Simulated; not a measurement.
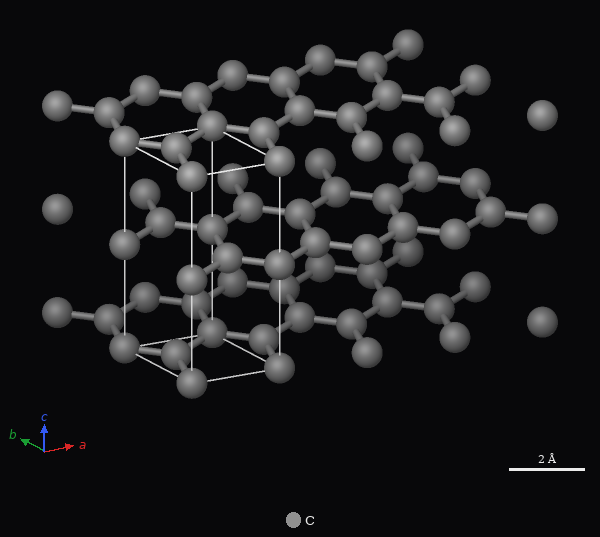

The input geometry (ball-and-stick view of the cell of the calculation, repeated 4 × 2 × 1, seen at an oblique angle). Near neighbours in the crystal (not all of them lie inside the picture): C has 3 C at 1.42 Å.

**Run report: C, single-point calculation**

C (4 atoms in the cell), computed with DFT HSE06, scalar-relativistic, plane waves, PAW, no spin polarisation (unnamed code).

The structure derives from an entry of the Crystallography Open Database.

The input
```yaml
crystal:
  lattice:
    - [2.4649796655, 0.0, 0.0]
    - [-1.2324898327, 2.1347350101, 0.0]
    - [0.0, 0.0, 6.7384326307]
  atoms:
    - { symbol: C, position: [0.0, 0.0, 0.0025000174] }
    - { symbol: C, position: [0.0, 0.0, 0.5025000174] }
    - { symbol: C, position: [0.3333333333, 0.6666666667, 0.0024999826] }
    - { symbol: C, position: [0.6666666667, 0.3333333333, 0.5024999826] }
basis:
  ecutwfc: 420
kpoints:
  mp_grid: { grid: [12, 12, 4] }
  band_path:
    path:
      - [[0.0, 0.0, 0.0], [0.5, 0.0, 0.0], [0.33333333, 0.33333333, 0.0], [0.0, 0.0, 0.0], [0.0, 0.0, 0.5], [0.5, 0.0, 0.5], [0.33333333, 0.33333333, 0.5], [0.0, 0.0, 0.5]]
      - [[0.5, 0.0, 0.5], [0.5, 0.0, 0.0]]
      - [[0.33333333, 0.33333333, 0.5], [0.33333333, 0.33333333, 0.0]]
    npoints: 4
hamiltonian:
  xc: hse06
scf:
  occupations: { method: gaussian, width: 0.1 }
output:
  forces: true
  stress: true
  eigenvalues: true
  populations: true
  dos: { projected: true, de: 0.02 }
  bader: false
  write_density: true
  write_potential: true
  elf: true
  volumetric_format: npy
```

Launch command:
```bash
dft run input.yaml --threads 2 --pin off --max-ram 5120MiB --backend cpu --events-out ev --progress --plain --runs-dir out
```

Output
```
Warning: output.stress: scf.convergence.dr2_threshold = 1e-7 eV (the SCF's general default) is looser than the 4e-10 eV advised for a printed stress (1e-10 eV for each atom of the cell: 4). What an SCF threshold leaves in a stress goes as its square root, and in the free energy as the threshold itself, and one threshold admits the most on a small cell: of the crystals measured, under no hybrid functional and no lock of the moments, on runs that ended without the residual-converged pass, on stresses that held no estimate of that error, the worst erred by over 100 MPa in a component at 1e-7 eV an atom and by under 5 at 1e-10. Set scf.convergence.dr2_threshold to 4e-10 eV or tighter. The threshold is an SCF's pass mark: one that does not reach it within its budget of iterations ends unconverged, or closes short of it on a stop that the run arms, and scf.convergence.dr2_threshold's page says what that costs each kind of run
Warning: output.stress: scf.exx.energy_threshold = 1e-6 eV is looser than the 4e-8 eV advised for a stress under a hybrid functional (1e-8 eV for each atom of the cell: 4). Every SCF of the exchange loop can meet its threshold on dr2 while the loop round them stops early: no threshold on dr2 bounds what that leaves in the stress. Set scf.exx.energy_threshold to 4e-8 eV or tighter. The threshold is the loop's pass mark: a loop that does not reach it within its budget of cycles ends unconverged, and scf.exx.energy_threshold's page has the law
Engine: dft, x86_64-unknown-linux-gnu
Pseudopotentials: kind: paw
Pseudopotential: C, paw, valence charge 4, recommended cutoff 420 eV (normal), C.paw
Functional definition: HSE06
  parameter a = 0.25
  parameter omega = 0.11/bohr
  exchange = pbe_x - a*pbe_x_sr(omega) + a*exact_x_sr(omega)
  correlation = pbe_c
Crystal: 4 atoms, lattice volume = 35.458 Å³
Basis set: ecut = 420 eV, 665 PW (Γ), exchange–correlation on 36×36×96 points (8 copies of the dense FFT grid, shifted against one another)
Bands: 12, of which v1, the nominal top of the filled ones, is band 8 counted from 1 (7 counted from 0)
Symmetry: 24 space group operations
Space group: P63/mmc (ITA 194), of the structure as read, at distance tolerance 3.3e-5 Å
k-points: 57 of 576
Non-local potential: C, projectors of the file, l = 0: 2, l = 1: 2, l = 2: 1
PAW form: soft (Blöchl's): semilocal exchange-correlation on the pseudo side does not see the compensation charge
PAW frozen core: C, regenerated for the run's functional, and the local potential with it (the file was generated under x = pbe(κ = 0.804, μ = 0.2195149727645171), c = pbe(β = 0.06672455060314922))
PAW one-centre angular grid: C, 110 points (default); XC on 64 Gauss nodes
Initial density: superposition of atomic densities (neutral atoms: chi_scale 0, normalization atom), corrected by the library's trained network
Initial wavefunctions: pseudopotential atomic-orbital guess
Functional: x = pbe(κ = 0.804, μ = 0.2195149727645171), c = pbe(β = 0.06672455060314922), warm-up for x = pbe(κ = 0.804, μ = 0.2195149727645171) + 0.25 (exact − pbe) at short range (hse, ω = 0.20786987370883472 Å⁻¹), c = pbe(β = 0.06672455060314922); HSE06 as pw.x's `hse` composes it (authors' and Libxc's form: `xc: wpbeh`)
SCF iter   1: F=—  HF=-1003.709102 eV  |F-HF|=—  |Δ(HF+E_count)|=         —  Δρ=2.48e-3  dr2=1.79e-3  ethr=1.77e-3  ⟨swp⟩=8.3  Hψ=3478  notcnv=0
preconditioner: auto → none  [metal: Δε(μ)=0.005 eV  Ē_g=15.731 eV  σ=0.100 eV  W_gap=0.03  n_scr=4 (ndim 8)  ℏωp=24.9 eV  f_vac=0.002  D(μ)=0.39/eV (n_scr^D=2)  sad-step TF]
SCF iter   2: F=—  HF=-1003.709603 eV  |F-HF|=—  |Δ(HF+E_count)|=   5.00e-4  Δρ=1.52e-3  dr2=8.03e-4  ethr=1.12e-5  ⟨swp⟩=3.0  Hψ=1313  notcnv=0  defer=1
iter 3 solved again at ethr=1.04e-7 eV; its pass at ethr=5.02e-6 eV (dr2=1.66e-5 eV) is discarded
SCF iter   3: F=—  HF=-1003.709630 eV  |F-HF|=—  |Δ(HF+E_count)|=   2.75e-5  Δρ=3.25e-4  dr2=1.68e-5  ethr=1.04e-7  ⟨swp⟩=2.3  Hψ=2783  notcnv=0
SCF iter   4: F=—  HF=-1003.709644 eV  |F-HF|=—  |Δ(HF+E_count)|=   1.41e-5  Δρ=4.76e-5  dr2=4.28e-7  ethr=1.04e-7  ⟨swp⟩=3.0  Hψ=1252  notcnv=0
SCF iter   5: F=—  HF=-1003.709644 eV  |F-HF|=—  |Δ(HF+E_count)|=   2.55e-8  Δρ=1.72e-5  dr2=5.32e-8  ethr=2.68e-9  ⟨swp⟩=3.1  Hψ=1423  notcnv=0
SCF iter   6: F=—  HF=-1003.709644 eV  |F-HF|=—  |Δ(HF+E_count)|=   1.05e-8  Δρ=3.13e-6  dr2=1.71e-9  ethr=3.32e-10  ⟨swp⟩=2.9  Hψ=1250  notcnv=0  defer=1
SCF iter   7: F=-1003.709644 eV  HF=-1003.709644 eV  |F-HF|=6.87e-11  |Δ(HF+E_count)|=  1.36e-10  Δρ=1.06e-6  dr2=1.84e-10  ethr=1.07e-11  ⟨swp⟩=3.0  Hψ=1343  notcnv=0  defer=1
SCF 1 converged in 7 iterations: F = -1003.709644 eV  dr2 = 1.84e-10
  greatest PAW one-centre occupation: 0.673 electrons in one spin orbital (limit 2), on the C atom at site 1 (counted from 0), in its partial waves of l = 0
Initial density: handed on by an earlier stage of this run
Initial wavefunctions: those handed on with the density
Functional: x = pbe(κ = 0.804, μ = 0.2195149727645171) + 0.25 (exact − pbe) at short range (hse, ω = 0.20786987370883472 Å⁻¹), c = pbe(β = 0.06672455060314922); HSE06 as pw.x's `hse` composes it (authors' and Libxc's form: `xc: wpbeh`)
Exchange kernel: α = 0.2500, screened, ω = 0.2079 Å⁻¹, Wigner–Seitz truncation, v(0) = 1046.9209 eV·Å³, q-mesh 12×12×4, nearest image of the exchange supercell L = 26.95 Å, pair-density grid 15×15×48, without the augmentation charges, whose exchange is taken in its separable form by FFT convolution over the k-point mesh (the finest that the files' search goes to), smooth part of the exact exchange by density-matrix convolution
Frozen-core exchange: fock
iter 1 solved again at ethr=7.37e-5 eV; its pass at ethr=1.00e-1 eV (dr2=1.18e-2 eV) is discarded
SCF iter   1: F=—  HF=-1003.730446 eV  |F-HF|=—  |Δ(HF+E_count)|=         —  Δρ=8.37e-3  dr2=1.35e-2  ethr=7.37e-5  ⟨swp⟩=5.1  Hψ=3554  notcnv=0
preconditioner: auto → none  [metal: Δε(μ)=0.018 eV  Ē_g=17.849 eV  σ=0.100 eV  W_gap=0.10  n_scr=4 (ndim 8)  ℏωp=24.9 eV  f_vac=0.001  D(μ)=0.38/eV (n_scr^D=2)]
SCF iter   2: F=—  HF=-1003.725072 eV  |F-HF|=—  |Δ(HF+E_count)|=   5.37e-3  Δρ=3.29e-3  dr2=1.50e-3  ethr=7.37e-5  ⟨swp⟩=2.8  Hψ=1213  notcnv=0
SCF iter   3: F=—  HF=-1003.727815 eV  |F-HF|=—  |Δ(HF+E_count)|=   2.74e-3  Δρ=1.01e-3  dr2=1.18e-4  ethr=8.52e-6  ⟨swp⟩=3.2  Hψ=1455  notcnv=0  defer=3
SCF iter   4: F=—  HF=-1003.727770 eV  |F-HF|=—  |Δ(HF+E_count)|=   4.52e-5  Δρ=2.26e-4  dr2=8.88e-6  ethr=7.22e-7  ⟨swp⟩=2.2  Hψ=1190  notcnv=0  defer=1
SCF iter   5: F=—  HF=-1003.727809 eV  |F-HF|=—  |Δ(HF+E_count)|=   3.96e-5  Δρ=1.31e-4  dr2=3.95e-6  ethr=3.67e-8  ⟨swp⟩=3.8  Hψ=2032  notcnv=0  defer=6
SCF iter   6: F=-1003.727808 eV  HF=-1003.727808 eV  |F-HF|=4.45e-7  |Δ(HF+E_count)|=   1.14e-6  Δρ=4.18e-5  dr2=5.74e-7  ethr=2.43e-8  ⟨swp⟩=3.0  Hψ=1537  notcnv=0  defer=2
SCF 2 stopped early in 6 iterations: F = -1003.727808 eV  dr2 = 5.74e-7
  greatest PAW one-centre occupation: 0.676 electrons in one spin orbital (limit 2), on the C atom at site 1 (counted from 0), in its partial waves of l = 0
hybrid outer 1: dexx = +3.806e-3 eV, tail = 1.83e-5 eV
Exchange kernel: α = 0.2500, screened, ω = 0.2079 Å⁻¹, Wigner–Seitz truncation, v(0) = 1046.9209 eV·Å³, q-mesh 12×12×4, nearest image of the exchange supercell L = 26.95 Å, pair-density grid 15×15×48, without the augmentation charges, whose exchange is taken in its separable form by FFT convolution over the k-point mesh (the finest that the files' search goes to), smooth part of the exact exchange by density-matrix convolution
Frozen-core exchange: fock
SCF iter   1: F=—  HF=-1003.727925 eV  |F-HF|=—  |Δ(HF+E_count)|=         —  Δρ=6.24e-5  dr2=7.06e-7  ethr=5.73e-7  ⟨swp⟩=5.5  Hψ=1956  notcnv=0
preconditioner: auto → none  [metal: Δε(μ)=0.015 eV  Ē_g=17.878 eV  σ=0.100 eV  W_gap=0.08  n_scr=4 (ndim 8)  ℏωp=24.9 eV  f_vac=0.000  D(μ)=0.39/eV (n_scr^D=2)]
SCF iter   2: F=—  HF=-1003.727925 eV  |F-HF|=—  |Δ(HF+E_count)|=   1.36e-7  Δρ=1.43e-5  dr2=6.61e-8  ethr=3.44e-9  ⟨swp⟩=3.0  Hψ=1507  notcnv=0
SCF iter   3: F=—  HF=-1003.727926 eV  |F-HF|=—  |Δ(HF+E_count)|=   2.52e-7  Δρ=1.68e-5  dr2=8.44e-8  ethr=1.03e-10  ⟨swp⟩=4.5  Hψ=2142  notcnv=0  defer=25
SCF iter   4: F=-1003.727926 eV  HF=-1003.727926 eV  |F-HF|=1.34e-10  |Δ(HF+E_count)|=   2.31e-8  Δρ=1.82e-6  dr2=5.02e-9  ethr=1.03e-10  ⟨swp⟩=3.1  Hψ=1652  notcnv=0  defer=2
SCF 3 converged in 4 iterations: F = -1003.727926 eV  dr2 = 5.02e-9
  Residual-converged pass: ⟨swp⟩=2.2  Hψ=1164  notcnv=0  max |occ|·‖R‖ = 2.4e-6 eV (tolerance 2.4e-6 eV)  dr2=5.02e-9  dr2_onsite=3.35e-11  max |Δocc| = 3.7e-12
```

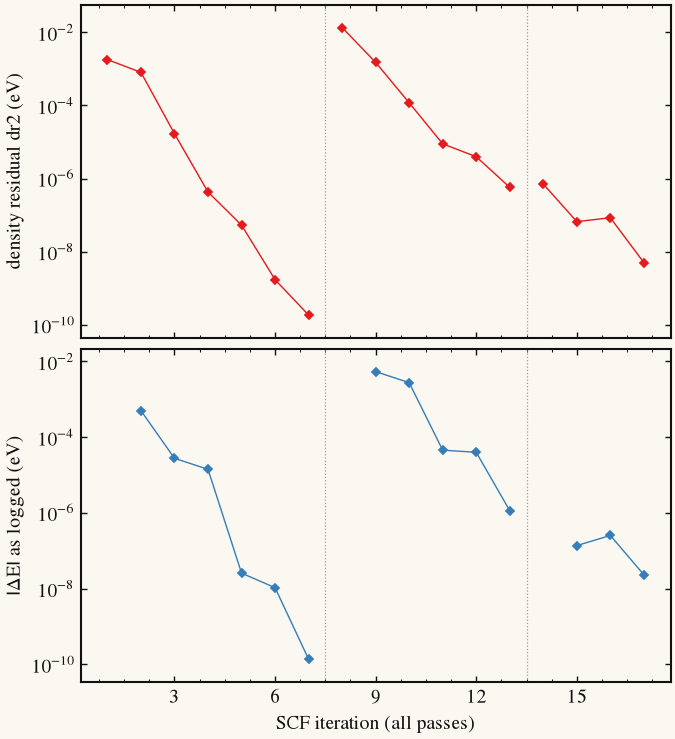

Convergence of the self-consistent field: density residual dr2 and size of the energy change against the SCF iteration. The run starts with a semilocal functional; after that each stretch between dotted lines is one SCF of the hybrid functional between two exact rebuilds of the exchange operator by the outer loop. Early passes are stopped at a loose threshold. The passes take 7, 6 and 4 iterations.

```
hybrid outer 2: dexx = +3.635e-7 eV, tail = 1.77e-8 eV, Δε = 2.15e-3 eV (about 6.86e-5 eV left of the loop's levels)
NSCF: frozen V_eff on 39 k-points
hybrid SCF converged: 2 outer / 10 inner (+7 warm-up), last move |dexx| = 3.63e-7 eV, tail = 1.77e-8 eV
Stability not checked: this state was not tested for a lower state beside it, because the functional holds exact exchange (a hybrid, or Hartree-Fock), whose exchange loop this test does not read (fock_operator; see scf.lower_state_search)
Free energy (F): -1003.727926 eV
Frozen-core exchange: fock
Harris-Foulkes:  -1003.727926 eV  (|F-HF|=1.34e-10)
Internal energy: -1003.726000 eV  (E = F + TS)
E sigma→0 (E₀):  -1003.726963 eV
Entropy (-TS):   -0.001926 eV (-0.481 meV/atom)
Fermi energy:    6.889729 eV
--- Per-component energies (eV) ---
  E_band       = -58.942491
  E_kinetic    = 362.343357
  E_local      = -610.946843  (includes V_loc(G=0)·N_el)
  E_nonlocal   = 107.154939
  E_hartree    = 184.772288
  E_xc         = -155.344610
  E_vxc        = -190.430815  (∫ρ·V_xc dr)
  E_exx        = -35.908867  (= α·E_x^exact, valence–valence)
  E_paw        = -397.693849  (= ΣΔE_a)
  E_vpaw       = -24.790056  (= ΣTr[D̂ρ^β])
  E_aug_tail   = 0.000029  (compensation charges beyond the density's cutoff)
  E_ewald      = -458.033569
  E_core_change = -0.068873  (= ΣΔE_core)
  E_smearing   = -0.001926  (= −TS)
  E_closure    = -0.000000  (closes the sum)
  Σ components = -1003.727926   (vs F -1003.727926, Δ=0.00e0)
--- Forces (eV/Å), atoms counted from 1 ---
  atom   1  C     -0.00000000    -0.00000000     0.00000000
  atom   2  C      0.00000000     0.00000000     0.00000000
  atom   3  C      0.00000000     0.00000000     0.00000000
  atom   4  C     -0.00000000    -0.00000000     0.00000000
  max |Σ_I F_I| component: 1.48e-16 eV/Å
--- Stress (GPa, compression-positive) ---
       -8.241517      -0.000000       0.000000
       -0.000000      -8.241517       0.000000
        0.000000       0.000000       2.853955
  P = ⅓ Tr σ = -4.5430 GPa (-45.430 kbar)
--- Band table (eV; the first three rows and the last of 57) ---
  k-point 0: bands = ["-15.2941", "-14.9868", "-2.9315", "-0.8244", "2.8996", "2.8996", "2.9185", "2.9185", "11.4902", "16.1503", "16.1503", "16.2055"]
  k-point 1: bands = ["-15.2514", "-15.0343", "-2.6663", "-1.1909", "2.9025", "2.9025", "2.9157", "2.9157", "12.2707", "16.1584", "16.1584", "16.1973"]
  k-point 2: bands = ["-15.1453", "-15.1453", "-1.9767", "-1.9767", "2.9088", "2.9088", "2.9088", "2.9088", "14.2635", "14.2635", "16.1767", "16.1767"]
  k-point 56: bands = ["-7.6007", "-7.6007", "-7.5939", "-7.5939", "-5.1984", "-5.1984", "6.9019", "6.9019", "6.9049", "6.9049", "17.6017", "17.6017"]
--- Löwdin populations: 4 sites ---
  site symbol       q [e]
     0      C      3.9610
     1      C      3.9610
     2      C      3.9693
     3      C      3.9693
  spilling = 0.008715 (of n_electrons = 16.000000)
```

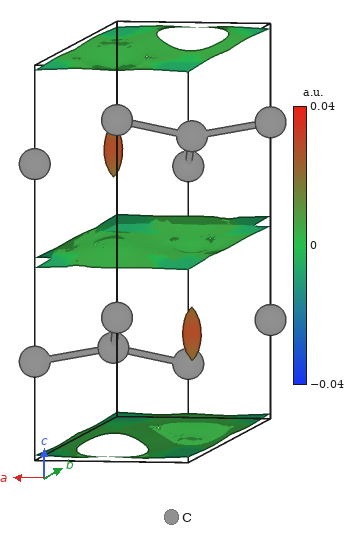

Non-covalent interaction (NCI) plot: the surface where the reduced density gradient is 0.4, for densities under 0.05 a.u., coloured by sign(λ₂)ρ; seen at an oblique angle. The outline is the cell set on symmetry axes. Sheets between layers or molecules: weak, van der Waals-like contact (green) (×2); between C on one side and C on the other: a weak, van der Waals-like contact (green) (×4); inside the ring or cage of C: steric crowding (red) (×2). In a PAW calculation such maps are meaningful between the atoms, not at the nuclei.

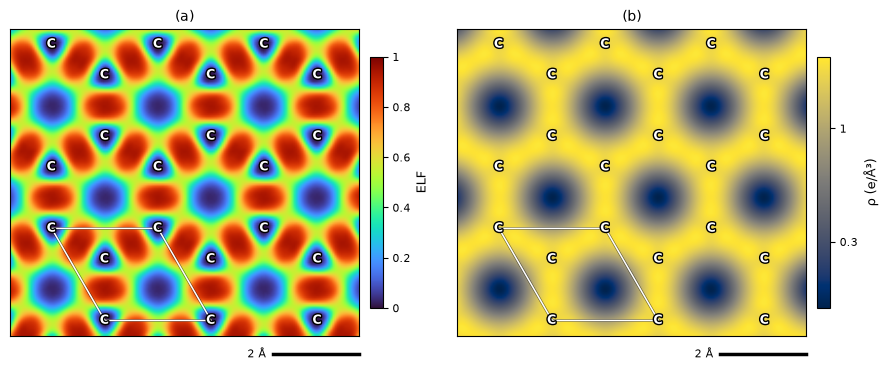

(a) electron localisation function; (b) valence electron density on the (001) plane of the conventional cell. Atoms in the plane: C. Away from the nuclei the density in this plane falls to 0.15 e/Å³ at its lowest.

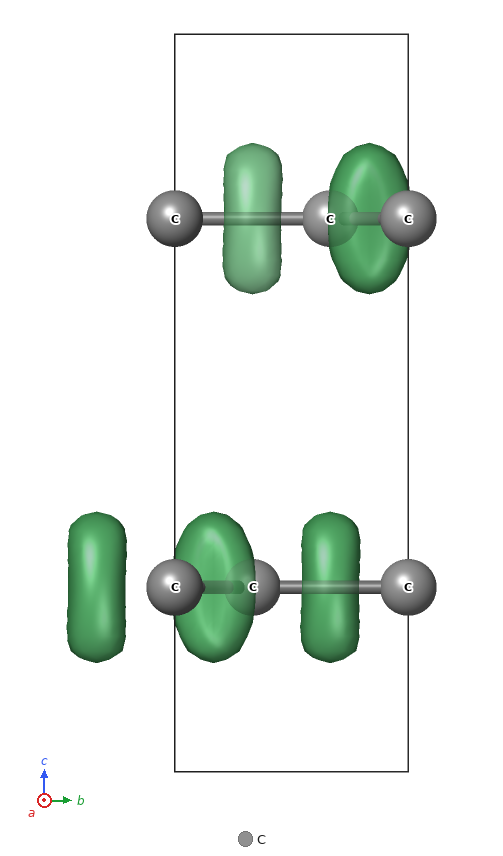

Isosurface of the ELF at 0.8 (green), seen along the a axis. Core shells and regions of very low density are left out. Sticks mark near contacts. The outline is the cell set on symmetry axes. Along the contacts the grid gives the following. C–C (1.42 Å): the ELF peaks at about 0.95 between the atoms, as expected for localised, shared-pair bonding.

Results in brief

- outcome: converged
- space group (tolerance 0.01 Å): P6₃/mmc (194)
- electrons treated: 16
- free energy: −1003.7279 eV
- Fermi energy: 6.890 eV
- gap on the k-point mesh: none (metallic)
- pressure: −4.54 GPa
- largest force (length of the vector): under 0.001 eV/Å
- hardware: 2 threads of Intel Xeon @ 2.70GHz, 189 GiB of memory available, shared host
- wall time: 12 min (CPU time 21 min)
- peak memory: 1.7 GiB

Notes

The program warns: the exchange loop's threshold is looser than advised for the stress; the SCF threshold is looser than advised for the printed stress.
